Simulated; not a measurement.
**Field-gradient calculation, with input and output: TiRe**

The run: field-gradient calculation of TiRe (R-3m, 2 atoms in the cell). Method and program: DFT, PBEsol, PAW with the program's default frozen-core files, scalar-relativistic, no spin polarisation.

The structure derives from an entry of the Crystallography Open Database. It belongs to a series of runs on one base structure; here: equal xy, yz and zx shear strains of +1 %, PAW files.

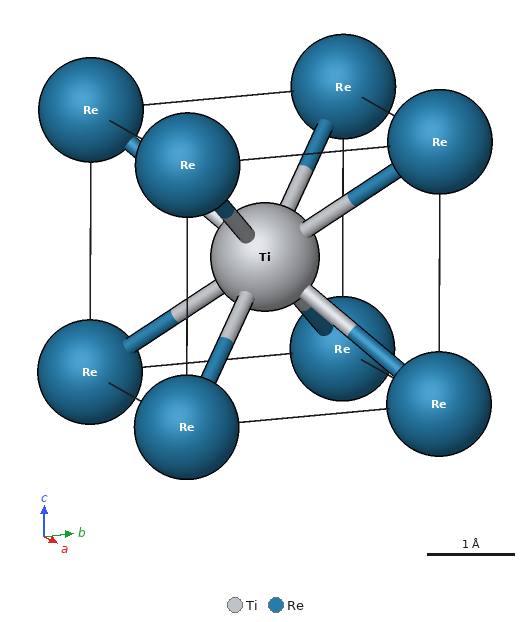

The structure as given in the input (ball-and-stick view of the cell of the calculation, seen slightly off an axis). Near neighbours in the crystal (not all of them lie inside the picture): Ti has 8 Re at 2.69 to 2.73 Å; Re has 8 Ti at 2.69 to 2.73 Å.

The input
```yaml
crystal:
  lattice:
    - [3.118, 0.01559, 0.01559]
    - [0.01559, 3.118, 0.01559]
    - [0.01559, 0.01559, 3.118]
  atoms:
    - { symbol: Ti, position: [0.5, 0.5, 0.5] }
    - { symbol: Re, position: [0.0, 0.0, 0.0] }
kpoints:
  mp_grid: { grid: [13, 13, 13] }
scf:
  occupations: { method: fermi_dirac, width: 0.05 }
hamiltonian:
  xc: pbesol
  pseudopotentials: { kind: paw }
output:
  forces: true
  stress: true
  eigenvalues: true
  efg: { contact_densities: true }
```

Run as:
```bash
dft run input.yaml --threads 1 --pin off --max-ram 3072MiB --backend cpu --events-out ev --progress --plain --runs-dir out
```

Output
```
Re: output.efg is read without spin–orbit coupling, which moves field gradients at and beside such atoms by some per cent and up to a factor of two; PAW files take it under magnetization.noncollinear and magnetization.spin_orbit
Engine: dft, x86_64-unknown-linux-gnu
Pseudopotentials: kind: paw
Pseudopotential: Ti, paw, valence charge 12, recommended cutoff 420 eV (normal), Ti.paw
Pseudopotential: Re, paw, valence charge 15, recommended cutoff 420 eV (normal), Re.paw
Functional definition: PBEsol
  exchange = pbesol_x
  correlation = pbesol_c
Crystal: 2 atoms, lattice volume = 30.311 Å³
Basis set: ecut = 420 eV, 607 PW (Γ), exchange–correlation on 48×48×48 points (8 copies of the dense FFT grid, shifted against one another)
Bands: 18, of which v1, the nominal top of the filled ones, is band 14 counted from 1 (13 counted from 0)
Symmetry: 12 space group operations
Space group: R-3m (ITA 166), of the structure as read, at distance tolerance 3.1e-5 Å
k-points: 231 of 2197
Non-local potential: Ti, projectors of the file, l = 0: 3, l = 1: 2, l = 2: 3, l = 3: 1
Non-local potential: Re, projectors of the file, l = 0: 3, l = 1: 2, l = 2: 2, l = 3: 1
PAW form: soft (Blöchl's): semilocal exchange-correlation on the pseudo side does not see the compensation charge
PAW frozen core: Ti, regenerated for the run's functional, and the local potential with it (the file was generated under x = pbe(κ = 0.804, μ = 0.2195149727645171), c = pbe(β = 0.06672455060314922))
PAW frozen core: Re, regenerated for the run's functional, and the local potential with it (the file was generated under x = pbe(κ = 0.804, μ = 0.2195149727645171), c = pbe(β = 0.06672455060314922))
PAW one-centre angular grid: Ti, 590 points (default); XC on 64 Gauss nodes
PAW one-centre angular grid: Re, 590 points (default); XC on 64 Gauss nodes
Initial density: superposition of atomic densities (neutral atoms: chi_scale 0, normalization atom), corrected by the library's trained network
Initial wavefunctions: pseudopotential atomic-orbital guess
Functional: x = pbesol(κ = 0.804, μ = 0.12345679012345678), c = pbesol(β = 0.046)
SCF iter   1: F=—  HF=-13211.914568 eV  |F-HF|=—  |Δ(HF+E_count)|=         —  Δρ=9.05e-3  dr2=2.88e-2  ethr=1.77e-3  ⟨swp⟩=4.5  Hψ=17026  notcnv=0
preconditioner: auto → none  [metal: Δε(μ)=0.007 eV  Ē_g=4.859 eV  σ=0.050 eV  W_gap=0.03  n_scr=6 (ndim 8)  ℏωp=22.4 eV  f_vac=0.000  D(μ)=1.37/eV (n_scr^D=12)  sad-step TF]
SCF iter   2: F=—  HF=-13211.913190 eV  |F-HF|=—  |Δ(HF+E_count)|=   1.38e-3  Δρ=5.91e-3  dr2=1.44e-2  ethr=1.07e-4  ⟨swp⟩=2.0  Hψ=6612  notcnv=0  defer=1
SCF iter   3: F=—  HF=-13211.911621 eV  |F-HF|=—  |Δ(HF+E_count)|=   1.57e-3  Δρ=7.73e-4  dr2=1.36e-4  ethr=5.33e-5  ⟨swp⟩=2.0  Hψ=5585  notcnv=0  defer=1
SCF iter   4: F=—  HF=-13211.911577 eV  |F-HF|=—  |Δ(HF+E_count)|=   4.44e-5  Δρ=2.11e-4  dr2=8.74e-6  ethr=5.04e-7  ⟨swp⟩=2.0  Hψ=6900  notcnv=0  defer=1
SCF iter   5: F=—  HF=-13211.911576 eV  |F-HF|=—  |Δ(HF+E_count)|=   3.92e-7  Δρ=5.63e-5  dr2=5.26e-7  ethr=3.24e-8  ⟨swp⟩=2.3  Hψ=5761  notcnv=0  defer=1
SCF iter   6: F=-13211.911576 eV  HF=-13211.911576 eV  |F-HF|=1.04e-8  |Δ(HF+E_count)|=   1.26e-7  Δρ=8.25e-6  dr2=1.36e-8  ethr=3.70e-10  ⟨swp⟩=5.1  Hψ=16533  notcnv=0
SCF 1 converged in 6 iterations: F = -13211.911576 eV  dr2 = 1.36e-8
  greatest PAW one-centre occupation: 0.999 electrons in one spin orbital (limit 2), on the Re atom at site 1 (counted from 0), in its partial waves of l = 0
```

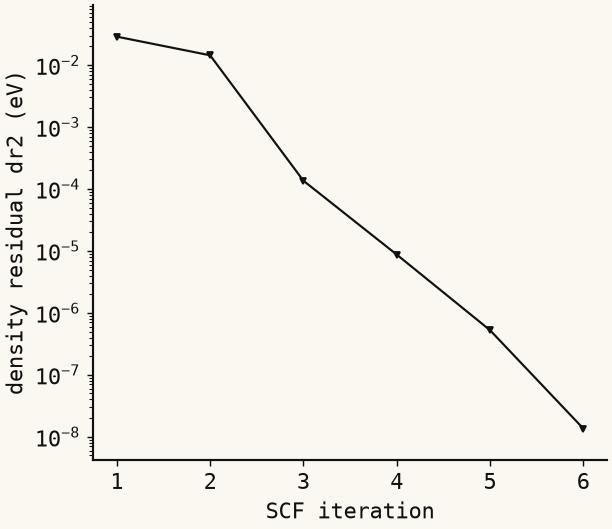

Convergence of the self-consistent field: density residual dr2 against the SCF iteration. The residual falls at every step.

```
SCF converged after 6 iterations
Free energy (F): -13211.911576 eV
Harris-Foulkes:  -13211.911576 eV  (|F-HF|=1.04e-8)
Internal energy: -13211.899348 eV  (E = F + TS)
E sigma→0 (E₀):  -13211.905462 eV
Entropy (-TS):   -0.012229 eV (-6.114 meV/atom)
Fermi energy:    18.710759 eV
--- Per-component energies (eV) ---
  E_band       = -227.824235
  E_kinetic    = 813.899665
  E_local      = -1541.707410  (includes V_loc(G=0)·N_el)
  E_nonlocal   = 60.793144
  E_hartree    = 590.628382
  E_xc         = -498.139545
  E_vxc        = -425.950678  (∫ρ·V_xc dr)
  E_paw        = -9553.566060  (= ΣΔE_a)
  E_vpaw       = -316.112312  (= ΣTr[D̂ρ^β])
  E_aug_tail   = 0.000059  (compensation charges beyond the density's cutoff)
  E_ewald      = -3084.180229
  E_core_change = 0.372646  (= ΣΔE_core)
  E_smearing   = -0.012229  (= −TS)
  E_closure    = -0.000000  (closes the sum)
  Σ components = -13211.911576   (vs F -13211.911576, Δ=0.00e0)
--- Forces (eV/Å), atoms counted from 1 ---
  atom   1  Ti     0.00000000    -0.00000000     0.00000000
  atom   2  Re     0.00000000     0.00000000    -0.00000000
  max |Σ_I F_I| component: 1.63e-29 eV/Å
--- Stress (GPa, compression-positive) ---
       -7.708944      -0.606154      -0.606154
       -0.606154      -7.708944      -0.606154
       -0.606154      -0.606154      -7.708944
  P = ⅓ Tr σ = -7.7089 GPa (-77.089 kbar)
--- PAW observables at the nuclei: V_zz in 10²¹ V/m², potentials from the cell's mean, atoms counted from 1 ---
  atom   1  Ti V_zz =    +0.127020   η = 0.0000   by run symmetry: allowed
            electrostatic potential = -2540.452917 V   contact ρ = 56644.544068 e/Å³
  atom   2  Re V_zz =    -0.615377   η = 0.0000   by run symmetry: allowed
            electrostatic potential = -15136.166252 V   contact ρ = 9531537.361457 e/Å³
--- Band table (eV; the first three rows and the last of 231) ---
  k-point 0: bands = ["-60.3899", "-37.0726", "-22.2138", "-22.2113", "-22.2113", "-13.3530", "-13.3483", "-13.3483", "11.0822", "14.5591", "14.5591", "18.6422", "18.6422", "18.8421", "21.6420", "21.6420", "23.3624", "23.5887"]
  k-point 1: bands = ["-60.3895", "-37.0717", "-22.2222", "-22.2114", "-22.2098", "-13.3643", "-13.3515", "-13.3490", "11.2109", "14.6231", "14.6566", "18.6222", "18.6642", "18.8463", "21.5007", "21.6914", "23.0887", "23.2531"]
  k-point 2: bands = ["-60.3883", "-37.0693", "-22.2492", "-22.2076", "-22.2056", "-13.4026", "-13.3530", "-13.3508", "11.5840", "14.8123", "14.9312", "18.5718", "18.6577", "18.9396", "21.1027", "21.8298", "22.4059", "22.5218"]
  k-point 230: bands = ["-60.3687", "-37.0168", "-22.3604", "-22.3507", "-22.3499", "-13.5442", "-13.5393", "-13.5370", "16.1331", "16.1912", "16.2522", "17.9663", "18.0278", "18.0840", "21.7931", "21.8010", "22.4918", "22.4956"]
```

Results in brief

```json
{"quantity": "outcome", "value": "converged"}
{"quantity": "space group (tolerance 0.01 Å)", "value": "R-3m (166)"}
{"quantity": "electrons treated", "value": "27"}
{"quantity": "free energy", "value": "−13211.9116 eV"}
{"quantity": "Fermi energy", "value": "18.711 eV"}
{"quantity": "pressure", "value": "−7.71 GPa"}
{"quantity": "field gradient V_zz (10²¹ V/m²)", "value": "Ti 0.13, Re −0.62"}
{"quantity": "largest force (length of the vector)", "value": "under 0.001 eV/Å"}
{"quantity": "hardware", "value": "1 thread of Intel Xeon (Sapphire Rapids), 64 GiB of memory available, shared host"}
{"quantity": "wall time", "value": "6.6 s"}
{"quantity": "peak memory", "value": "0.49 GiB"}
```

The program warns: the field gradients leave out spin–orbit coupling. Spin–orbit coupling is left out, which matters for Re. The cell is under a tension of 7.7 GPa at this level, so it is not at its equilibrium volume.
